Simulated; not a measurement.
# MoPt3: one candidate structure, part 3 of 3

Where does MoPt3 go from the start given, structure listed in a database for this formula (Pmm2, No. 25)?

DFT r2SCAN, scalar-relativistic, plane waves, PAW. The steps go on from the part before.

### Step 4. Full relaxation

Contents of input.yaml:

```yaml
crystal:
  lattice:
    - [2.748876824, 0.0, 0.0]
    - [0.0, 4.5311994893, 0.0]
    - [0.0, 0.0, 4.8849956065]
  atoms:
    - { symbol: Mo, position: [0.0, 0.0, 0.1531551025] }
    - { symbol: Pt, position: [0.5, 0.5, 0.342777798] }
    - { symbol: Pt, position: [0.5, 0.0, 0.6545690282] }
    - { symbol: Pt, position: [0.0, 0.5, 0.8494980713] }
basis:
  ecutwfc: 500
kpoints:
  mp_grid: { grid: [16, 10, 10] }
hamiltonian:
  xc: r2scan
scf:
  occupations: { method: gaussian, width: 0.1 }
output:
  forces: true
  stress: true
  eigenvalues: true
  write_density: true
  write_potential: true
  elf: true
  volumetric_format: npy
relax:
  adjacent_minimum: "off"
  f_tol: 0.01
  max_steps: 80
  cell: { stress_tol: 0.05 }
```

Launch:

```console
$ dft run input.yaml --threads 4 --pin off --max-ram 10240MiB --backend cpu --events-out ev --progress --plain --runs-dir out
```

What it wrote:

```text
Warning: RAYON_NUM_THREADS=4 ignored (pool sized by the plan → 4); use --threads N
Engine: dft, x86_64-unknown-linux-gnu
Pseudopotentials: kind: paw
Pseudopotential: Mo, paw, valence charge 14, recommended cutoff 500 eV (meta_gga), Mo.paw
Pseudopotential: Pt, paw, valence charge 18, recommended cutoff 500 eV (meta_gga), Pt.paw
Functional definition: r2SCAN
  parameter k0 = 0.174
  parameter k1 = 0.065
  parameter a1 = 4.9479
  exchange = r2scan_x(k0 = k0, k1 = k1, a1 = a1)
  correlation = r2scan_c
Crystal: 4 atoms, lattice volume = 60.846 Å³
Basis set: ecut = 500 eV, 1535 PW (Γ), exchange–correlation on 96×144×144 points (64 copies of the dense FFT grid, shifted against one another)
Bands: 41, of which v1, the nominal top of the filled ones, is band 34 counted from 1 (33 counted from 0)
Symmetry: 4 space group operations
Space group: Pmm2 (ITA 25), of the structure as read, at distance tolerance 3.9e-5 Å
k-points: 324 of 1600 (time reversal used)
Non-local potential: Mo, projectors of the file, l = 0: 3, l = 1: 2, l = 2: 2, l = 3: 1
Non-local potential: Pt, projectors of the file, l = 0: 3, l = 1: 2, l = 2: 2, l = 3: 1
PAW form: soft (Blöchl's): semilocal exchange-correlation on the pseudo side does not see the compensation charge
PAW frozen core: Mo, regenerated for the run's functional (the file was generated under x = pbe(κ = 0.804, μ = 0.2195149727645171), c = pbe(β = 0.06672455060314922))
PAW frozen core: Pt, regenerated for the run's functional (the file was generated under x = pbe(κ = 0.804, μ = 0.2195149727645171), c = pbe(β = 0.06672455060314922))
PAW one-centre angular grid: Mo, 590 points (default); XC on 160 Gauss nodes
PAW one-centre angular grid: Pt, 590 points (default); XC on 160 Gauss nodes
Initial density: superposition of atomic densities (neutral atoms: chi_scale 0, normalization atom), corrected by the library's trained network
Initial wavefunctions: pseudopotential atomic-orbital guess
Functional: x = r2scan, c = r2scan; τ floored in thin density (d = 2e-4 eV/Å³)
SCF iter   1: F=—  HF=-42578.744110 eV  |F-HF|=—  |Δ(HF+E_count)|=         —  Δρ=2.96e-2  dr2=1.18e0  dr2_τ=1.24e-1  ethr=1.77e-3  ⟨swp⟩=5.8  Hψ=47760  notcnv=0
preconditioner: auto → Kerker (q_TF=auto, 2.779 Å⁻¹)  [metal: Δε(μ)=0.001 eV  Ē_g=7.296 eV  σ=0.100 eV  W_gap=0.01  n_scr=22 (ndim 8)  ℏωp=28.6 eV  f_vac=0.000  D(μ)=3.55/eV (n_scr^D=38)]
SCF iter   2: F=—  HF=-42578.674901 eV  |F-HF|=—  |Δ(HF+E_count)|=   6.92e-2  Δρ=1.23e-2  dr2=1.71e-1  dr2_τ=9.34e-2  ethr=1.74e-3  ⟨swp⟩=2.0  Hψ=17531  notcnv=0  defer=465
SCF iter   3: F=—  HF=-42578.674071 eV  |F-HF|=—  |Δ(HF+E_count)|=   8.30e-4  Δρ=4.46e-3  dr2=4.77e-3  dr2_τ=4.76e-4  ethr=2.52e-4  ⟨swp⟩=1.3  Hψ=12958  notcnv=0  defer=465
SCF iter   4: F=—  HF=-42578.678095 eV  |F-HF|=—  |Δ(HF+E_count)|=   4.02e-3  Δρ=1.29e-3  dr2=1.86e-3  dr2_τ=3.74e-4  ethr=7.01e-6  ⟨swp⟩=2.0  Hψ=18665  notcnv=0  defer=465
SCF iter   5: F=—  HF=-42578.678102 eV  |F-HF|=—  |Δ(HF+E_count)|=   6.82e-6  Δρ=3.71e-4  dr2=9.25e-5  dr2_τ=1.32e-5  ethr=2.74e-6  ⟨swp⟩=1.1  Hψ=13323  notcnv=0  defer=465
SCF iter   6: F=—  HF=-42578.678140 eV  |F-HF|=—  |Δ(HF+E_count)|=   3.72e-5  Δρ=1.95e-4  dr2=3.96e-5  dr2_τ=4.32e-6  ethr=1.36e-7  ⟨swp⟩=2.0  Hψ=18628  notcnv=0  defer=465
SCF iter   7: F=—  HF=-42578.678145 eV  |F-HF|=—  |Δ(HF+E_count)|=   5.61e-6  Δρ=6.58e-5  dr2=3.84e-6  dr2_τ=8.90e-8  ethr=5.83e-8  ⟨swp⟩=2.0  Hψ=16942  notcnv=0  defer=465
SCF iter   8: F=—  HF=-42578.678147 eV  |F-HF|=—  |Δ(HF+E_count)|=   1.56e-6  Δρ=2.45e-5  dr2=6.92e-7  dr2_τ=7.64e-8  ethr=5.65e-9  ⟨swp⟩=2.0  Hψ=18581  notcnv=0  defer=465
SCF iter   9: F=-42578.678147 eV  HF=-42578.678147 eV  |F-HF|=2.07e-8  |Δ(HF+E_count)|=   9.15e-8  Δρ=8.15e-6  dr2=3.75e-8  dr2_τ=6.55e-9  ethr=1.47e-10  ⟨swp⟩=11.3  Hψ=89287  notcnv=0
SCF 1 converged in 9 iterations: F = -42578.678147 eV  dr2 = 3.75e-8
relax step   1: F+E_penalty+E_count = -42578.67814679 eV  Δ(F+E_penalty+E_count) = +0.000e0 eV  max|allowed force component| = 1.850e-1 eV/Å  Δτ_max = 0.0000 Å  P = +0.565 GPa  Ω = 60.846 Å³  (9 SCF iters, dr2 threshold 1.00e-7 eV, accepted)
Crystal: 4 atoms, lattice volume = 61.179 Å³
Basis set: ecut = 500 eV, 1547 PW (Γ), exchange–correlation on 96×144×144 points (64 copies of the dense FFT grid, shifted against one another)
Initial density: handed on by an earlier stage of this run
Initial wavefunctions: those handed on with the density
iter 1 solved again at ethr=1.11e-5 eV; its pass at ethr=3.10e-3 eV (dr2=7.54e-3 eV) is discarded
SCF iter   1: F=—  HF=-42578.566248 eV  |F-HF|=—  |Δ(HF+E_count)|=         —  Δρ=3.86e-3  dr2=8.18e-3  dr2_τ=2.47e-1  ethr=1.11e-5  ⟨swp⟩=2.0  Hψ=63212  notcnv=0
preconditioner: auto → Kerker (q_TF=auto, 2.777 Å⁻¹)  [metal: Δε(μ)=0.003 eV  Ē_g=7.129 eV  σ=0.100 eV  W_gap=0.02  n_scr=22 (ndim 8)  ℏωp=28.5 eV  f_vac=0.000  D(μ)=4.18/eV (n_scr^D=42)]
SCF iter   2: F=—  HF=-42578.679453 eV  |F-HF|=—  |Δ(HF+E_count)|=   1.13e-1  Δρ=2.78e-3  dr2=3.73e-3  dr2_τ=7.47e-4  ethr=1.11e-5  ⟨swp⟩=2.0  Hψ=25743  notcnv=0
SCF iter   3: F=—  HF=-42578.679451 eV  |F-HF|=—  |Δ(HF+E_count)|=   1.90e-6  Δρ=1.72e-3  dr2=1.14e-3  dr2_τ=1.15e-4  ethr=5.49e-6  ⟨swp⟩=1.0  Hψ=13284  notcnv=0
SCF iter   4: F=—  HF=-42578.679577 eV  |F-HF|=—  |Δ(HF+E_count)|=   1.26e-4  Δρ=6.63e-4  dr2=1.94e-4  dr2_τ=4.19e-5  ethr=1.68e-6  ⟨swp⟩=2.1  Hψ=20716  notcnv=0
SCF iter   5: F=—  HF=-42578.679626 eV  |F-HF|=—  |Δ(HF+E_count)|=   4.85e-5  Δρ=2.02e-4  dr2=3.14e-5  dr2_τ=7.57e-6  ethr=2.86e-7  ⟨swp⟩=2.0  Hψ=19659  notcnv=0
SCF iter   6: F=—  HF=-42578.679625 eV  |F-HF|=—  |Δ(HF+E_count)|=   8.75e-7  Δρ=9.49e-5  dr2=4.38e-6  dr2_τ=4.01e-7  ethr=4.61e-8  ⟨swp⟩=1.0  Hψ=13309  notcnv=0
SCF iter   7: F=-42578.679625 eV  HF=-42578.679625 eV  |F-HF|=5.63e-8  |Δ(HF+E_count)|=   4.13e-7  Δρ=2.24e-5  dr2=3.40e-7  dr2_τ=2.87e-8  ethr=5.88e-10  ⟨swp⟩=7.2  Hψ=86828  notcnv=0
SCF 2 converged in 7 iterations: F = -42578.679625 eV  dr2 = 3.40e-7
relax step   2: F+E_penalty+E_count = -42578.67962503 eV  Δ(F+E_penalty+E_count) = -1.478e-3 eV  max|allowed force component| = 2.616e-1 eV/Å  Δτ_max = 0.0281 Å  P = -0.937 GPa  Ω = 61.179 Å³  energy of the carried Pulay correction = -1.675e-4 eV  (7 SCF iters, dr2 threshold 4.00e-7 eV, accepted)
Crystal: 4 atoms, lattice volume = 60.937 Å³
iter 1 solved again at ethr=2.71e-6 eV; its pass at ethr=3.10e-3 eV (dr2=1.84e-3 eV) is discarded
SCF iter   1: F=—  HF=-42578.661835 eV  |F-HF|=—  |Δ(HF+E_count)|=         —  Δρ=1.56e-3  dr2=1.78e-3  dr2_τ=4.64e-2  ethr=2.71e-6  ⟨swp⟩=2.2  Hψ=54656  notcnv=0
preconditioner: auto → Kerker (q_TF=auto, 2.779 Å⁻¹)  [metal: Δε(μ)=0.002 eV  Ē_g=7.156 eV  σ=0.100 eV  W_gap=0.01  n_scr=22 (ndim 8)  ℏωp=28.5 eV  f_vac=0.000  D(μ)=4.31/eV (n_scr^D=42)]
SCF iter   2: F=—  HF=-42578.683370 eV  |F-HF|=—  |Δ(HF+E_count)|=   2.15e-2  Δρ=1.12e-3  dr2=6.81e-4  dr2_τ=1.66e-4  ethr=2.61e-6  ⟨swp⟩=2.0  Hψ=24348  notcnv=0
SCF iter   3: F=—  HF=-42578.683360 eV  |F-HF|=—  |Δ(HF+E_count)|=   1.00e-5  Δρ=7.05e-4  dr2=1.94e-4  dr2_τ=1.65e-5  ethr=1.00e-6  ⟨swp⟩=1.0  Hψ=13284  notcnv=0
SCF iter   4: F=—  HF=-42578.683380 eV  |F-HF|=—  |Δ(HF+E_count)|=   2.00e-5  Δρ=2.19e-4  dr2=2.39e-5  dr2_τ=5.60e-6  ethr=2.85e-7  ⟨swp⟩=2.6  Hψ=21480  notcnv=0
SCF iter   5: F=—  HF=-42578.683386 eV  |F-HF|=—  |Δ(HF+E_count)|=   6.47e-6  Δρ=6.42e-5  dr2=2.86e-6  dr2_τ=5.05e-7  ethr=3.52e-8  ⟨swp⟩=2.0  Hψ=20659  notcnv=0
SCF iter   6: F=—  HF=-42578.683386 eV  |F-HF|=—  |Δ(HF+E_count)|=   4.30e-8  Δρ=3.02e-5  dr2=6.82e-7  dr2_τ=1.05e-7  ethr=4.21e-9  ⟨swp⟩=2.3  Hψ=21678  notcnv=0
SCF iter   7: F=-42578.683386 eV  HF=-42578.683386 eV  |F-HF|=8.80e-9  |Δ(HF+E_count)|=   3.87e-8  Δρ=8.77e-6  dr2=5.39e-8  dr2_τ=3.47e-9  ethr=5.88e-10  ⟨swp⟩=8.0  Hψ=79088  notcnv=0
the search or the solves at the SCF's close seem to have found levels that the self-consistency loop had missed (the run counts 1). By its estimate they hold under 1e-12 electrons; where the run keeps them, the occupations were computed again with them
SCF 3 converged in 7 iterations: F = -42578.683386 eV  dr2 = 5.39e-8
relax step   3: F+E_penalty+E_count = -42578.68338608 eV  Δ(F+E_penalty+E_count) = -3.761e-3 eV  max|allowed force component| = 1.469e-2 eV/Å  Δτ_max = 0.0132 Å  P = +0.110 GPa  Ω = 60.937 Å³  energy of the carried Pulay correction = -4.569e-5 eV  (7 SCF iters, dr2 threshold 4.00e-7 eV, accepted)
Crystal: 4 atoms, lattice volume = 60.971 Å³
iter 1 solved again at ethr=4.86e-8 eV; its pass at ethr=3.10e-3 eV (dr2=3.30e-5 eV) is discarded
SCF iter   1: F=—  HF=-42578.683289 eV  |F-HF|=—  |Δ(HF+E_count)|=         —  Δρ=1.62e-4  dr2=3.37e-5  dr2_τ=1.77e-4  ethr=4.86e-8  ⟨swp⟩=2.1  Hψ=52370  notcnv=0
preconditioner: auto → Kerker (q_TF=auto, 2.778 Å⁻¹)  [metal: Δε(μ)=0.002 eV  Ē_g=7.150 eV  σ=0.100 eV  W_gap=0.01  n_scr=22 (ndim 8)  ℏωp=28.5 eV  f_vac=0.000  D(μ)=4.28/eV (n_scr^D=42)]
SCF iter   2: F=—  HF=-42578.683385 eV  |F-HF|=—  |Δ(HF+E_count)|=   9.56e-5  Δρ=9.07e-5  dr2=7.36e-6  dr2_τ=2.86e-6  ethr=4.86e-8  ⟨swp⟩=2.1  Hψ=20903  notcnv=0
SCF iter   3: F=—  HF=-42578.683385 eV  |F-HF|=—  |Δ(HF+E_count)|=   1.97e-7  Δρ=3.97e-5  dr2=4.34e-7  dr2_τ=4.76e-8  ethr=1.08e-8  ⟨swp⟩=1.0  Hψ=13284  notcnv=0
SCF iter   4: F=—  HF=-42578.683385 eV  |F-HF|=—  |Δ(HF+E_count)|=   1.55e-7  Δρ=1.11e-5  dr2=1.05e-7  dr2_τ=1.93e-8  ethr=9.87e-11  ⟨swp⟩=8.3  Hψ=82164  notcnv=0
SCF iter   5: F=-42578.683385 eV  HF=-42578.683385 eV  |F-HF|=2.17e-8  |Δ(HF+E_count)|=   3.93e-9  Δρ=6.33e-6  dr2=3.45e-8  dr2_τ=1.79e-9  ethr=9.87e-11  ⟨swp⟩=7.1  Hψ=71717  notcnv=0
SCF 4 converged in 5 iterations: F = -42578.683385 eV  dr2 = 3.45e-8
relax step   4: F+E_penalty+E_count = -42578.68338481 eV  Δ(F+E_penalty+E_count) = +1.268e-6 eV  max|allowed force component| = 3.005e-3 eV/Å  Δτ_max = 0.0006 Å  P = -0.055 GPa  Ω = 60.971 Å³  energy of the carried Pulay correction = -6.301e-5 eV  (5 SCF iters, dr2 threshold 6.71e-8 eV, accepted)
Crystal: 4 atoms, lattice volume = 60.960 Å³
iter 1 solved again at ethr=3.62e-9 eV; its pass at ethr=3.10e-3 eV (dr2=2.46e-6 eV) is discarded
SCF iter   1: F=—  HF=-42578.683382 eV  |F-HF|=—  |Δ(HF+E_count)|=         —  Δρ=4.89e-5  dr2=2.55e-6  dr2_τ=2.20e-5  ethr=3.62e-9  ⟨swp⟩=2.0  Hψ=53008  notcnv=0
preconditioner: auto → Kerker (q_TF=auto, 2.778 Å⁻¹)  [metal: Δε(μ)=0.001 eV  Ē_g=7.152 eV  σ=0.100 eV  W_gap=0.01  n_scr=22 (ndim 8)  ℏωp=28.5 eV  f_vac=0.000  D(μ)=4.28/eV (n_scr^D=42)]
SCF iter   2: F=—  HF=-42578.683394 eV  |F-HF|=—  |Δ(HF+E_count)|=   1.20e-5  Δρ=3.32e-5  dr2=8.22e-7  dr2_τ=2.61e-7  ethr=3.62e-9  ⟨swp⟩=2.0  Hψ=23339  notcnv=0
SCF iter   3: F=—  HF=-42578.683394 eV  |F-HF|=—  |Δ(HF+E_count)|=   3.27e-8  Δρ=1.80e-5  dr2=1.03e-7  dr2_τ=9.82e-9  ethr=1.21e-9  ⟨swp⟩=1.0  Hψ=13284  notcnv=0
SCF iter   4: F=—  HF=-42578.683394 eV  |F-HF|=—  |Δ(HF+E_count)|=   1.47e-8  Δρ=4.75e-6  dr2=1.66e-8  dr2_τ=4.44e-9  ethr=1.51e-10  ⟨swp⟩=2.0  Hψ=19198  notcnv=0
SCF iter   5: F=-42578.683394 eV  HF=-42578.683394 eV  |F-HF|=2.95e-9  |Δ(HF+E_count)|=  6.55e-10  Δρ=2.35e-6  dr2=4.06e-9  dr2_τ=4.82e-10  ethr=1.60e-11  ⟨swp⟩=7.0  Hψ=69504  notcnv=0
SCF 5 converged in 5 iterations: F = -42578.683394 eV  dr2 = 4.06e-9
relax step   5: F+E_penalty+E_count = -42578.68339359 eV  Δ(F+E_penalty+E_count) = -8.782e-6 eV  max|allowed force component| = 4.144e-4 eV/Å  Δτ_max = 0.0002 Å  P = -0.002 GPa  Ω = 60.960 Å³  energy of the carried Pulay correction = -5.721e-5 eV  (5 SCF iters, dr2 threshold 1.09e-8 eV, accepted)
Initial wavefunctions: pseudopotential atomic-orbital guess (no wavefunctions were taken with the density)
iter 1 solved again at ethr=7.89e-8 eV; its pass at ethr=3.10e-3 eV (dr2=5.37e-5 eV) is discarded
SCF iter   1: F=—  HF=-42578.683405 eV  |F-HF|=—  |Δ(HF+E_count)|=         —  Δρ=1.11e-4  dr2=1.69e-7  dr2_τ=3.96e-7  ethr=7.89e-8  ⟨swp⟩=4.0  Hψ=80748  notcnv=0
SCF iter   2: F=—  HF=-42578.683433 eV  |F-HF|=—  |Δ(HF+E_count)|=   2.86e-5  Δρ=5.63e-5  dr2=4.21e-8  dr2_τ=9.03e-7  ethr=2.48e-10  ⟨swp⟩=2.0  Hψ=22090  notcnv=0
SCF iter   3: F=—  HF=-42578.683444 eV  |F-HF|=—  |Δ(HF+E_count)|=   1.07e-5  Δρ=4.95e-6  dr2=1.74e-8  dr2_τ=5.96e-9  ethr=6.20e-11  ⟨swp⟩=2.0  Hψ=19789  notcnv=0
SCF iter   4: F=—  HF=-42578.683444 eV  |F-HF|=—  |Δ(HF+E_count)|=   3.53e-8  Δρ=1.35e-6  dr2=2.62e-10  dr2_τ=2.96e-10  ethr=2.56e-11  ⟨swp⟩=1.0  Hψ=13284  notcnv=0
SCF iter   5: F=—  HF=-42578.683444 eV  |F-HF|=—  |Δ(HF+E_count)|=   2.57e-9  Δρ=4.41e-7  dr2=6.14e-11  dr2_τ=1.31e-11  ethr=1.00e-12  ⟨swp⟩=6.1  Hψ=63309  notcnv=0
SCF iter   6: F=-42578.683444 eV  HF=-42578.683444 eV  |F-HF|=0.00e0  |Δ(HF+E_count)|=  8.73e-11  Δρ=1.10e-7  dr2=1.30e-11  dr2_τ=1.51e-12  ethr=1.00e-12  ⟨swp⟩=5.9  Hψ=55531  notcnv=0
SCF 6 converged in 6 iterations: F = -42578.683444 eV  dr2 = 1.30e-11
relax step   6: F+E_penalty+E_count = -42578.68344418 eV  Δ(F+E_penalty+E_count) = -5.059e-5 eV  max|allowed force component| = 4.125e-4 eV/Å  Δτ_max = 0.0000 Å  P = -0.001 GPa  Ω = 60.960 Å³  stress off target by 5.51e-3 GPa  SCF on the basis re-selected at this cell (its energy is not comparable with the rows above)  (6 SCF iters)
basis re-selected at this cell: Δ(F+E_penalty+E_count) = -5.059e-5 eV, ΔP = +0.001 GPa vs the last step (what re-selecting the basis moved, of the pressure what is left beyond the Pulay correction that the steps carried, after the strain that the cell walked since its last selection, with what the two solves' SCF thresholds leave and, on support functions, any second-order correction that the steps lacked; it is no measure of the basis error at this ecutwfc). This SCF's stress stands 5.51e-3 GPa from its target on what of the cell is left free (relax.cell.stress_tol is 5.00e-2 GPa) and its largest allowed force component is 4.13e-4 eV/Å (relax.f_tol is 1.00e-2 eV/Å): within both
SCF converged after 6 iterations
Free energy (F): -42578.683444 eV
Harris-Foulkes:  -42578.683444 eV  (|F-HF|=0.00e0)
Internal energy: -42578.662063 eV  (E = F + TS)
E sigma→0 (E₀):  -42578.672754 eV
Entropy (-TS):   -0.021381 eV (-5.345 meV/atom)
Fermi energy:    22.826634 eV
--- Per-component energies (eV) ---
  E_band       = -523.068924
  E_kinetic    = 2353.953843
  E_local      = -5307.582412  (includes V_loc(G=0)·N_el)
  E_nonlocal   = 745.624932
  E_hartree    = 1955.664045
  E_xc         = -930.344336
  E_vxc        = -1271.354157  (∫ρ·V_xc dr)
  E_paw        = -31656.128178  (= ΣΔE_a)
  E_vpaw       = -1037.030836  (= ΣTr[D̂ρ^β])
  E_aug_tail   = 0.000459  (compensation charges beyond the density's cutoff)
  E_vtau       = 81.991170  (kinetic-family band-sum trace: ∫τ·v_τ [+ j·A + Jᵃ·Aᵃ] dr)
  E_ewald      = -9738.934729
  E_core_change = -0.915687  (= ΣΔE_core)
  E_smearing   = -0.021381  (= −TS)
  E_closure    = 0.000000  (closes the sum)
  Σ components = -42578.683444   (vs F -42578.683444, Δ=0.00e0)
--- Forces (eV/Å), atoms counted from 1 ---
  atom   1  Mo     0.00000000    -0.00000000    -0.00003222
  atom   2  Pt     0.00000000     0.00000000    -0.00018442
  atom   3  Pt     0.00000000    -0.00000000     0.00041263
  atom   4  Pt     0.00000000     0.00000000    -0.00019564
  max |Σ_I F_I| component: 3.56e-7 eV/Å
--- Stress (GPa, compression-positive) ---
        0.002650      -0.000000      -0.000000
       -0.000000      -0.005509      -0.000000
       -0.000000      -0.000000      -0.000556
  P = ⅓ Tr σ = -0.0011 GPa (-0.011 kbar)
--- Band table (eV; the first three rows and the last of 324) ---
  k-point 0: bands = ["-78.1624", "-77.9466", "-77.9264", "-40.7141", "-31.8957", "-31.8762", "-31.6828", "-31.6540", "-31.5979", "-31.4746", "-31.4133", "-31.3945", "-31.3320", "-14.0961", "-14.0412", "-13.4822", "12.6124", "15.3614", "15.7624", "16.4146", "16.6404", "18.7227", "18.9397", "18.9732", "18.9998", "19.0494", "19.3316", "19.9264", "20.2335", "20.3175", "20.5344", "20.7566", "22.2390", "22.5858", "22.6318", "23.7153", "24.9971", "25.2202", "25.6009", "27.3467", "29.6480"]
  k-point 1: bands = ["-78.1624", "-77.9467", "-77.9264", "-40.7142", "-31.8947", "-31.8688", "-31.6843", "-31.6533", "-31.5971", "-31.4825", "-31.4139", "-31.3940", "-31.3323", "-14.0962", "-14.0431", "-13.4823", "12.7043", "15.4296", "15.7874", "16.4122", "16.7004", "18.5918", "18.9549", "19.0250", "19.0452", "19.1154", "19.2433", "19.9779", "20.1475", "20.2206", "20.4845", "20.7137", "22.1581", "22.2598", "22.4713", "24.3329", "24.8845", "25.0008", "25.0917", "28.2560", "29.4487"]
  k-point 2: bands = ["-78.1622", "-77.9469", "-77.9264", "-40.7145", "-31.8921", "-31.8479", "-31.6883", "-31.6513", "-31.5949", "-31.5051", "-31.4154", "-31.3926", "-31.3330", "-14.0963", "-14.0480", "-13.4827", "12.9731", "15.5906", "15.8574", "16.4106", "16.8781", "18.3338", "18.9866", "18.9888", "19.0985", "19.1296", "19.3097", "19.9314", "19.9601", "20.1219", "20.3505", "20.6024", "21.5604", "22.1530", "22.3104", "23.8670", "24.7564", "25.0104", "25.3790", "28.9687", "29.8878"]
  k-point 323: bands = ["-78.1486", "-77.9269", "-77.9212", "-40.6112", "-31.9020", "-31.8546", "-31.8452", "-31.7377", "-31.5975", "-31.5663", "-31.5288", "-31.5269", "-31.4232", "-14.3508", "-14.0043", "-13.9428", "15.5650", "15.6791", "15.7094", "16.0206", "17.0907", "17.1364", "17.4007", "17.5225", "20.0454", "20.1371", "20.7622", "21.1190", "21.6535", "21.8104", "22.4939", "22.6721", "22.9329", "23.1112", "23.6890", "24.9297", "24.9640", "25.2641", "25.6894", "26.2487", "29.5955"]
--- Relaxed structure (5 steps of the walk, 5 accepted, 1 SCFs on fresh bases) ---
  F+E_penalty+E_count = -42578.68344418 eV   max|allowed force component| = 4.125e-4 eV/Å   (the final SCF, on the basis selected at the relaxed cell)
  cell:  # Å, volume = 60.9596 Å³
    - [2.768523040877585, 0.0, 0.0]
    - [0.0, 4.529810214133161, 0.0]
    - [0.0, 0.0, 4.860867586717344]
  atoms:
    - { symbol: Mo, position: [0.0, 0.0, 0.15655631540327272] }
    - { symbol: Pt, position: [0.5, 0.49999999999999994, 0.3398081386222143] }
    - { symbol: Pt, position: [0.5, 0.0, 0.6554901904709507] }
    - { symbol: Pt, position: [0.0, 0.49999999999999994, 0.8481453555035622] }
```

Run time: 1.9 min. Hardware: 4 threads of Intel Xeon 6975P-C (Granite Rapids), shared host; peak memory 1.1 GiB.

Step by step:

```
step  E - E(step 1) (eV/cell)  largest force component (eV/Å)  pressure (GPa)  volume (Å³)
   1                   0.0000                          0.1850            0.56        60.85
   2                  -0.0015                          0.2616           -0.94        61.18
   3                  -0.0052                          0.0147            0.11        60.94
   4                  -0.0052                          0.0030           -0.05        60.97
   5                  -0.0052                          0.0004            0.00        60.96
   6                  -0.0053                          0.0004            0.00        60.96
```

Step 1 is the start. Step 6 repeats the geometry before it on a plane-wave basis chosen anew for that cell, so its energy need not be comparable with the rows above.

|  | before | after | change |
| --- | --- | --- | --- |
| a (Å) | 2.749 | 2.769 | +0.7 % |
| b (Å) | 4.531 | 4.530 | 0.0 % |
| c (Å) | 4.885 | 4.861 | -0.5 % |
| volume (Å³/atom) | 15.21 | 15.24 | +0.2 % |
| shortest distance (Å) | 2.708 | 2.716 | +0.3 % |
| space group (0.01 Å) | Pmm2 | Pmm2 | same |

Forces and stress were held to the start's 4 operations: a distortion of lower symmetry was not tested.

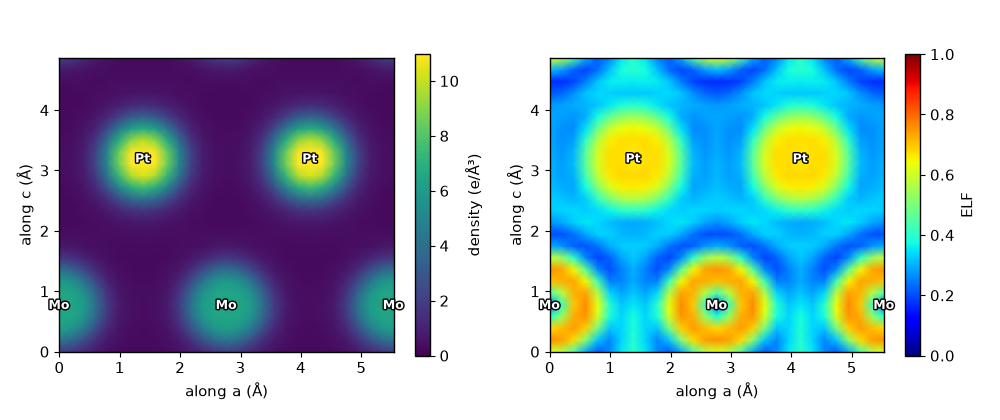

Density (left) and ELF (right) in a lattice plane of the grid's cell (edges 2.77 and 4.86 Å, at 0.000 of the third edge), which holds Mo and Pt. Only atoms in the plane are labelled. Both are smooth fields of the valence electrons: close to the nuclei they are not physical.

### Step 5. Results

The summary covers parts 1 to 3. Changes of volume or cell count from the first structure of part 1.

Formation energies count from the elements, computed with the same settings in runs not shown here.

| quantity | value |
| --- | --- |
| cell | a = 2.769 Å, b = 4.530 Å, c = 4.861 Å, α = 90.00°, β = 90.00°, γ = 90.00° |
| space group | Pmm2 (No. 25) |
| volume | 15.24 Å³/atom |
| gap on the mesh | none (metal) |
| formation energy from the elements | -0.175 eV/atom |

In words: The space group stayed Pmm2, and from the first guess the volume went from 15.61 to 15.24 Å³/atom. With -0.18 eV/atom it lies under the elements, which doesn't yet make it stable against other compounds of them. Spin-orbit coupling is left out for Pt.
